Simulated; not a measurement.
## Run report: LaIrSi₃, single-point calculation

The run: single-point calculation of LaIrSi₃ (I4mm, 5 atoms in the cell). Method and program: DFT PBE, spin-orbit coupling, plane waves, PAW.

The structure derives from an entry of the Crystallography Open Database. It belongs to a series of runs on one base structure; here: volume × 0.96, atoms carried along. Figures and captions count atoms from 1; the log counts them from 0 in places.

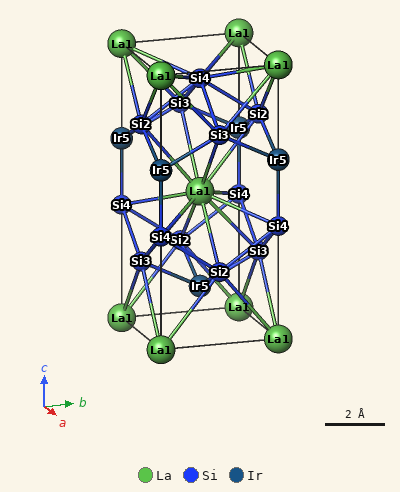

Fig. 1: The input geometry (ball-and-stick view of the cell 2 times as large as that of the calculation, set on its symmetry axes, seen slightly off an axis; atoms are numbered from 1 in the order of the input).

## Input file
```yaml
crystal:
  lattice:
    - [-2.108626424, 2.108626424, 4.8553102132]
    - [2.108626424, -2.108626424, 4.8553102132]
    - [2.108626424, 2.108626424, -4.8553102132]
  atoms:
    - { symbol: La, position: [-0.0008488811, -0.0008488811, 0.0] }
    - { symbol: Si, position: [0.7627120645, 0.2627120645, 0.5] }
    - { symbol: Si, position: [0.2627120645, 0.7627120645, 0.5] }
    - { symbol: Si, position: [0.4114001672, 0.4114001672, 0.0] }
    - { symbol: Ir, position: [0.653524585, 0.653524585, 0.0] }
basis:
  ecutwfc: 420
  ecutrho_ratio: 4
kpoints:
  mp_grid: { grid: [6, 6, 6] }
hamiltonian:
  xc: pbe
scf:
  occupations: { method: gaussian, width: 0.05 }
output:
  forces: true
  stress: true
  eigenvalues: true
  populations: true
  hubbard: { sites: [{ species: La, l: f }] }
  topological_invariants: true
magnetization:
  noncollinear: true
  spin_orbit: true
```

Machine: 8 threads of AMD EPYC (Zen 3), 32 GiB of memory available, shared host.

Launched with:
```bash
dft run input.yaml --threads 8 --pin off --max-ram 15360MiB --backend cpu --events-out ev --progress --plain --runs-dir out
```

## What the program printed
```
La: projections on atomic orbitals take those of the free atom [Kr 4d10] 4f0 5s2 5p6 5d1 6s2, of charge +0.00 (hamiltonian.pseudopotentials.projection_atoms); the dataset's partial waves leave at most 8.5e-6 of an orbital's norm unspanned inside its sphere
band count auto-derived: 60 (N_el = 40.0; filled up to band 40; 50 without output.topological_invariants, output.pair_interaction, output.eigenstates.de_dk, output.active_space.bands or, under a hybrid functional, output.transmission)
Engine: dft, x86_64-unknown-linux-gnu
Pseudopotentials: kind: paw_fr
Pseudopotential: La, paw_fr, valence charge 11, recommended cutoff 420 eV (normal), La.paw#standard-fr
Pseudopotential: Si, paw_fr, valence charge 4, recommended cutoff 420 eV (normal), Si.paw#standard-fr
Pseudopotential: Ir, paw_fr, valence charge 17, recommended cutoff 420 eV (normal), Ir.paw#standard-fr
Functional definition: PBE
  parameter kappa = 0.804
  parameter beta = 0.06672455060314922
  exchange = pbe_x(kappa = kappa, mu = beta*pi^2/3)
  correlation = pbe_c(beta = beta)
non-collinear run that drives no moment, with spin-orbit: no starting moment large enough to seed its density (crystal.atoms[].spin), no starting occupations that ask for one, no magnetisation constraint and no magnetic field, so the semilocal B_xc is pinned to zero
Crystal: 5 atoms, lattice volume = 86.353 Å³
Basis set: ecut = 420 eV, 1661 PW (Γ), exchange–correlation on 80×80×80 points (8 copies of the dense FFT grid, shifted against one another)
Bands: 60, of which v1, the nominal top of the filled ones, is band 40 counted from 1 (39 counted from 0)
Symmetry: 8 space group operations + 8 with time reversal
Magnetic group: BNS 107.228 (UNI 888), of the structure as read, at distance tolerance 4.4e-5 Å
k-points: 30 of 216 (time reversal used)
Projection manifold: j_resolved (fully-relativistic pseudo-atomic orbitals)
Non-local potential: La, projectors of the file, l = 0: 3, l = 1: 4, l = 2: 4, l = 3: 6
Non-local potential: Si, projectors of the file, l = 0: 2, l = 1: 4, l = 2: 4
Non-local potential: Ir, projectors of the file, l = 0: 3, l = 1: 4, l = 2: 4, l = 3: 2
PAW form: soft (Blöchl's): semilocal exchange-correlation on the pseudo side does not see the compensation charge
PAW one-centre angular grid: La, 590 points (default); XC on 64 Gauss nodes
PAW one-centre angular grid: Si, 110 points (default); XC on 64 Gauss nodes
PAW one-centre angular grid: Ir, 590 points (default); XC on 64 Gauss nodes
Initial density: superposition of atomic densities (chi_scale 0.1, normalization cell, long waves kept (reshape's long-wave potential 0.00 eV rms))
Initial wavefunctions: pseudopotential atomic-orbital guess
Functional: x = pbe(κ = 0.804, μ = 0.2195149727645171), c = pbe(β = 0.06672455060314922)
SCF iter   1: F=—  HF=-20136.094711 eV  |F-HF|=—  |Δ(HF+E_count)|=         —  Δρ=8.36e-2  dr2=1.25e1  dr2_m=0.00e0 (ungated)  ethr=3.10e-3  |M|=0.00e0 ∫|m|=0.00e0 μB  |m|>n=0.0e0 m-floor=0.0e0 τ_xc=0.0e0  β_m=0.30  ⟨swp⟩=6.0  Hψ=8412  notcnv=0  defer=10
preconditioner: auto → Kerker (q_TF=auto, 2.400 Å⁻¹)  [metal: Δε(μ)=0.016 eV  Ē_g=8.422 eV  σ=0.050 eV  W_gap=0.18  n_scr=14 (ndim 8)  ℏωp=21.9 eV  f_vac=0.000  D(μ)=2.30/eV (n_scr^D=14)]
spin=Noncollinear: Kerker preconditioning applied to the charge; magnetization (m_x, m_y, m_z) channels mix plain (no charge-response kernel on spin).
SCF iter   2: F=—  HF=-20134.512751 eV  |F-HF|=—  |Δ(HF+E_count)|=    1.58e0  Δρ=3.39e-2  dr2=1.81e0  dr2_m=0.00e0 (ungated)  ethr=3.10e-3  |M|=0.00e0 ∫|m|=0.00e0 μB  |m|>n=0.0e0 m-floor=0.0e0 τ_xc=0.0e0  β_m=0.37  ⟨swp⟩=3.3  Hψ=3772  notcnv=0  defer=419
SCF iter   3: F=—  HF=-20134.238873 eV  |F-HF|=—  |Δ(HF+E_count)|=   2.74e-1  Δρ=1.69e-2  dr2=4.33e-1  dr2_m=0.00e0 (ungated)  ethr=3.10e-3  |M|=0.00e0 ∫|m|=0.00e0 μB  |m|>n=0.0e0 m-floor=0.0e0 τ_xc=0.0e0  β_m=0.68  ⟨swp⟩=3.3  Hψ=2197  notcnv=0  defer=419
SCF iter   4: F=—  HF=-20134.137988 eV  |F-HF|=—  |Δ(HF+E_count)|=   1.01e-1  Δρ=3.85e-3  dr2=1.76e-2  dr2_m=0.00e0 (ungated)  ethr=1.08e-3  |M|=0.00e0 ∫|m|=0.00e0 μB  |m|>n=0.0e0 m-floor=0.0e0 τ_xc=0.0e0  β_m=0.62  ⟨swp⟩=4.1  Hψ=2997  notcnv=0  defer=441
SCF iter   5: F=—  HF=-20134.133327 eV  |F-HF|=—  |Δ(HF+E_count)|=   4.66e-3  Δρ=1.96e-3  dr2=5.43e-3  dr2_m=0.00e0 (ungated)  ethr=4.41e-5  |M|=0.00e0 ∫|m|=0.00e0 μB  |m|>n=0.0e0 m-floor=0.0e0 τ_xc=0.0e0  β_m=0.81  ⟨swp⟩=3.3  Hψ=2502  notcnv=0  defer=439
SCF iter   6: F=—  HF=-20134.131965 eV  |F-HF|=—  |Δ(HF+E_count)|=   1.36e-3  Δρ=4.27e-4  dr2=2.34e-4  dr2_m=0.00e0 (ungated)  ethr=1.36e-5  |M|=0.00e0 ∫|m|=0.00e0 μB  |m|>n=0.0e0 m-floor=0.0e0 τ_xc=0.0e0  β_m=0.90  ⟨swp⟩=2.9  Hψ=2577  notcnv=0  defer=439
SCF iter   7: F=—  HF=-20134.131924 eV  |F-HF|=—  |Δ(HF+E_count)|=   4.11e-5  Δρ=1.50e-4  dr2=3.09e-5  dr2_m=0.00e0 (ungated)  ethr=5.85e-7  |M|=0.00e0 ∫|m|=0.00e0 μB  |m|>n=0.0e0 m-floor=0.0e0 τ_xc=0.0e0  β_m=0.95  ⟨swp⟩=2.4  Hψ=2494  notcnv=0  defer=434
SCF iter   8: F=—  HF=-20134.131999 eV  |F-HF|=—  |Δ(HF+E_count)|=   7.52e-5  Δρ=4.59e-5  dr2=3.85e-6  dr2_m=0.00e0 (ungated)  ethr=7.72e-8  |M|=0.00e0 ∫|m|=0.00e0 μB  |m|>n=0.0e0 m-floor=0.0e0 τ_xc=0.0e0  β_m=0.98  ⟨swp⟩=2.4  Hψ=2718  notcnv=0  defer=434
SCF iter   9: F=—  HF=-20134.131998 eV  |F-HF|=—  |Δ(HF+E_count)|=   9.50e-7  Δρ=1.17e-5  dr2=2.74e-7  dr2_m=0.00e0 (ungated)  ethr=9.63e-9  |M|=0.00e0 ∫|m|=0.00e0 μB  |m|>n=0.0e0 m-floor=0.0e0 τ_xc=0.0e0  β_m=0.99  ⟨swp⟩=2.0  Hψ=2308  notcnv=0  defer=434
SCF iter  10: F=-20134.131998 eV  HF=-20134.131998 eV  |F-HF|=6.26e-10  |Δ(HF+E_count)|=   6.73e-8  Δρ=1.05e-6  dr2=1.25e-9  dr2_m=0.00e0 (ungated)  ethr=2.50e-10  |M|=0.00e0 ∫|m|=0.00e0 μB  |m|>n=0.0e0 m-floor=0.0e0 τ_xc=0.0e0  ⟨swp⟩=12.5  Hψ=10653  notcnv=0
Converged-ψ floor refinement (derivative, response, wavefunction or occupation consumer): ⟨swp⟩=8.3  Hψ=12751  notcnv=0
SCF 1 converged in 10 iterations: F = -20134.131998 eV  dr2 = 1.25e-9
  greatest PAW one-centre occupation: 1.000 electrons in one spin orbital (limit 2), on the Ir atom at site 4 (counted from 0), in its partial waves of l = 0
```

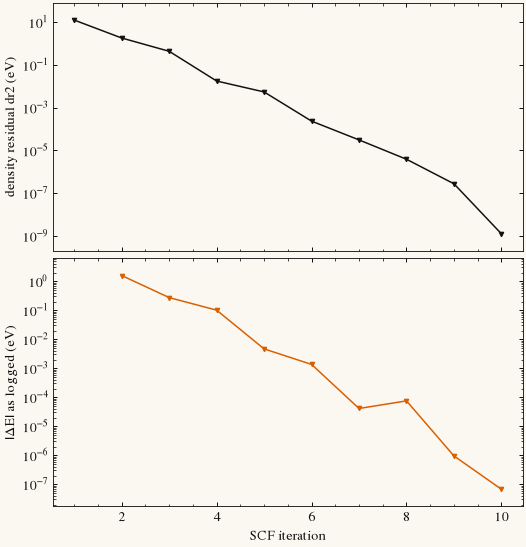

Fig. 2: Convergence of the self-consistent field: density residual dr2 and size of the energy change against the SCF iteration. The residual falls at every step.

```
NSCF: frozen V_eff on 63 k-points
SCF converged after 10 iterations
Magnetization: |M| = 0.0000 μB,  M = (+0.0000, +0.0000, +0.0000) μB
Absolute magnetization: 0.0000 μB (∫|m|)
  site 0: m = (+0.0000, +0.0000, +0.0000) μB, |m| = 0.0000 μB  (R = 1.28 Å)
  site 1: m = (+0.0000, +0.0000, +0.0000) μB, |m| = 0.0000 μB  (R = 0.97 Å)
  site 2: m = (+0.0000, +0.0000, +0.0000) μB, |m| = 0.0000 μB  (R = 0.97 Å)
  site 3: m = (+0.0000, +0.0000, +0.0000) μB, |m| = 0.0000 μB  (R = 0.97 Å)
  site 4: m = (+0.0000, +0.0000, +0.0000) μB, |m| = 0.0000 μB  (R = 0.97 Å)
Free energy (F): -20134.131998 eV
Harris-Foulkes:  -20134.131998 eV  (|F-HF|=6.26e-10)
Internal energy: -20134.131197 eV  (E = F + TS)
E sigma→0 (E₀):  -20134.131598 eV
Entropy (-TS):   -0.000801 eV (-0.160 meV/atom)
Fermi energy:    14.272459 eV
--- Per-component energies (eV) ---
  E_band       = -187.595539
  E_kinetic    = 947.557269
  E_local      = -2434.166568  (includes V_loc(G=0)·N_el)
  E_nonlocal   = 236.684846
  E_hartree    = 980.012652
  E_xc         = -579.416918
  E_vxc        = -596.841626  (∫ρ·V_xc dr)
  E_paw        = -16208.999375  (= ΣΔE_a)
  E_vpaw       = -300.855364  (= ΣTr[D̂ρ^β])
  E_aug_tail   = 0.000097  (compensation charges beyond the density's cutoff)
  E_ewald      = -3075.803200
  E_smearing   = -0.000801  (= −TS)
  E_closure    = -0.000000  (closes the sum)
  Σ components = -20134.131998   (vs F -20134.131998, Δ=0.00e0)
--- Forces (eV/Å), atoms counted from 1 ---
  atom   1  La     0.00000000    -0.00000000     0.06839884
  atom   2  Si     0.00000000     0.00000000     0.11340297
  atom   3  Si    -0.00000000     0.00000000     0.11340297
  atom   4  Si    -0.00000000     0.00000000    -0.05804178
  atom   5  Ir    -0.00000000    -0.00000000    -0.23716075
  max |Σ_I F_I| component: 2.24e-6 eV/Å
--- Stress (GPa, compression-positive) ---
        7.887881       0.000000      -0.000000
        0.000000       7.887881      -0.000000
       -0.000000       0.000000       8.658074
  P = ⅓ Tr σ = 8.1446 GPa (81.446 kbar)
--- Band table (eV; the first three rows and the last of 30) ---
  k-point 0: bands = ["-77.8376", "-77.8376", "-44.7842", "-44.7842", "-31.3239", "-31.3239", "-31.3121", "-31.3121", "-17.9199", "-17.9199", "-3.4636", "-3.4636", "-1.2194", "-1.2194", "-0.9893", "-0.9893", "2.1031", "2.1031", "7.3327", "7.3327", "7.3636", "7.3636", "8.6274", "8.6274", "8.8818", "8.8818", "9.9393", "9.9393", "10.6661", "10.6661", "10.9747", "10.9747", "11.3166", "11.3166", "12.3982", "12.3982", "12.6640", "12.6640", "14.1112", "14.1112", "14.5082", "14.5082", "15.4852", "15.4852", "16.2879", "16.2879", "16.4933", "16.4933", "16.5745", "16.5745", "16.6932", "16.6932", "17.0189", "17.0189", "17.1491", "17.1491", "17.3756", "17.3756", "17.5184", "17.5184"]
  k-point 1: bands = ["-77.8376", "-77.8376", "-44.7844", "-44.7842", "-31.3250", "-31.3250", "-31.3125", "-31.3120", "-17.9087", "-17.9087", "-3.5209", "-3.4898", "-1.3038", "-1.2136", "-1.1433", "-1.1198", "2.6695", "2.6990", "6.5786", "6.6450", "7.2186", "7.2401", "8.3644", "8.4201", "8.9873", "9.2140", "10.2827", "10.3570", "10.5239", "10.5706", "11.1368", "11.2806", "11.5546", "11.6203", "12.3352", "12.3434", "12.6525", "12.7529", "13.2618", "13.3062", "14.0662", "14.0917", "15.7210", "15.7389", "16.4615", "16.5135", "16.5248", "16.5396", "16.6260", "16.6411", "16.6418", "16.7493", "17.0026", "17.0593", "17.1134", "17.1773", "17.1901", "17.2777", "17.8441", "17.9109"]
  k-point 2: bands = ["-77.8376", "-77.8376", "-44.7846", "-44.7845", "-31.3270", "-31.3270", "-31.3128", "-31.3123", "-17.8874", "-17.8872", "-3.5927", "-3.5627", "-1.3824", "-1.3468", "-1.2665", "-1.2515", "3.9183", "3.9192", "5.7494", "5.7834", "6.7073", "6.7784", "8.1393", "8.2062", "9.3986", "9.5137", "9.8099", "9.9021", "10.1006", "10.3212", "10.7912", "11.2718", "11.6674", "11.8492", "11.8733", "12.2713", "12.3592", "12.4797", "12.6470", "12.7143", "15.8981", "15.9034", "16.1565", "16.3384", "16.3805", "16.4310", "16.5434", "16.5940", "16.7236", "16.7590", "16.8675", "16.9541", "16.9659", "17.0305", "17.4909", "17.5057", "17.5265", "17.5675", "17.7272", "17.8841"]
  k-point 29: bands = ["-77.8376", "-77.8376", "-44.7842", "-44.7842", "-31.3240", "-31.3240", "-31.3123", "-31.3123", "-17.9161", "-17.9161", "-3.5264", "-3.5264", "-1.4455", "-1.4455", "-0.9969", "-0.9969", "3.3111", "3.3111", "5.7631", "5.7631", "7.0340", "7.0340", "8.8941", "8.8941", "9.3092", "9.3092", "9.4211", "9.4211", "10.9295", "10.9295", "11.4987", "11.4987", "11.7892", "11.7892", "11.9634", "11.9634", "13.7811", "13.7811", "14.8029", "14.8029", "14.9732", "14.9732", "15.7229", "15.7229", "15.7589", "15.7589", "16.2319", "16.2319", "16.7332", "16.7332", "16.7582", "16.7582", "16.8148", "16.8148", "16.9266", "16.9266", "17.0775", "17.0775", "17.1107", "17.1107"]
--- Löwdin populations: 5 sites ---
  site symbol       q [e]
     0     La     11.0144
     1     Si      3.9613
     2     Si      3.9613
     3     Si      4.0604
     4     Ir     16.6384
  spilling = 0.009105 (of n_electrons = 40.000000)
--- Occupation matrices: 1 shell (Löwdin-built; ε = 2.00e-2, provisional) ---
  La0 f_4F: site group C4v (4mm)
  La0 f_4F spinor Tr n = 0.2803  λ = 0.011 0.011 0.011 0.011 0.021 0.021 0.021 0.021 0.024 0.024 0.024 0.024 0.028 0.028  [14× z3 0.14 E3/2(0.57)]
  Tr n, λ and their labels are of the run-group-symmetrised matrices; stabiliser: 16 of 16 elements of G0×{1,Θ} (closed), max defect 1.2e-16 at τ = 4.2e-3
--- Topological invariants of the lowest 40 bands, as many as the electrons (of this functional, at the state reached) ---
  no Z2 indices: the filled and the empty bands are not found separated everywhere
  bands 40 and 41 are not found separated in these cells of the mesh, within one of each symmetry-equivalent set of those that the search began with, neighbours on one line: 5
    smallest gap kept 1.08e-5 eV, known to 3.6e-4 eV, at k = (0.1107, 0.8307, 0.1693) in reciprocal vectors, cells: 5
  unless the bands touch there, this mesh does not resolve the cell: use a denser kpoints.mp_grid, a higher basis.ecutwfc or a larger scf.n_extra_bands
  where that gap is no wider than the gaps at the run's k-points are known to, converge the SCF further (scf.convergence.dr2_threshold)
  smallest direct gap kept (no minimum is searched for): 1.08e-5 eV, known to 3.6e-4 eV, at k = (0.1107, 0.8307, 0.1693) in reciprocal vectors
  plane       ν
  k1 = 0      1
  k1 = 1/2    1
  k2 = 0      1
  k2 = 1/2    1
  k3 = 0      1
  k3 = 1/2    1
```

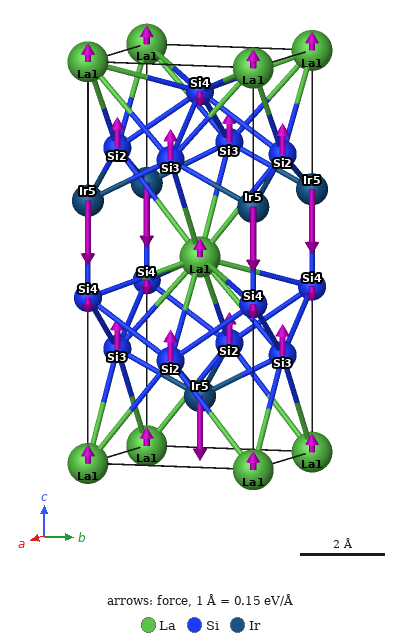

Fig. 3: Forces on the atoms as pink arrows (ball-and-stick view of the cell 2 times as large as that of the calculation, set on its symmetry axes, seen slightly off an axis; atoms are numbered from 1 in the order of the input). The largest act on Ir5 (0.24 eV/Å); Si2, Si3 (0.11 eV/Å). The geometry is not a stationary point of this energy.

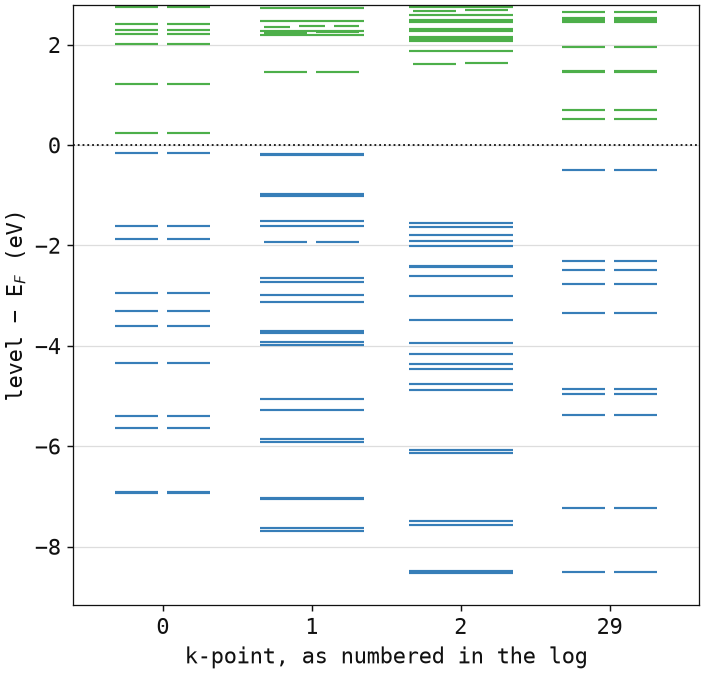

Fig. 4: Kohn–Sham levels near the Fermi level (dotted) at the few k-points that the log prints; levels within 0.02 eV of each other stand side by side. The system is metallic on the full mesh.

## Results in brief

| quantity | value |
| --- | --- |
| outcome | converged |
| space group (tolerance 0.01 Å) | I4mm (107) |
| electrons treated | 40 |
| free energy | −20134.1320 eV |
| Fermi energy | 14.272 eV |
| gap on the k-point mesh | none (metallic) |
| net moment of the cell | 0.00 μB |
| integrated absolute moment | 0.00 μB |
| pressure | 8.14 GPa |
| largest force (length of the vector) | 0.237 eV/Å |
| wall time | 3.9 min (CPU time 27 min) |
| peak memory | 3.9 GiB |

The cell is under a pressure of 8.1 GPa at this level, so it is not at its equilibrium volume.
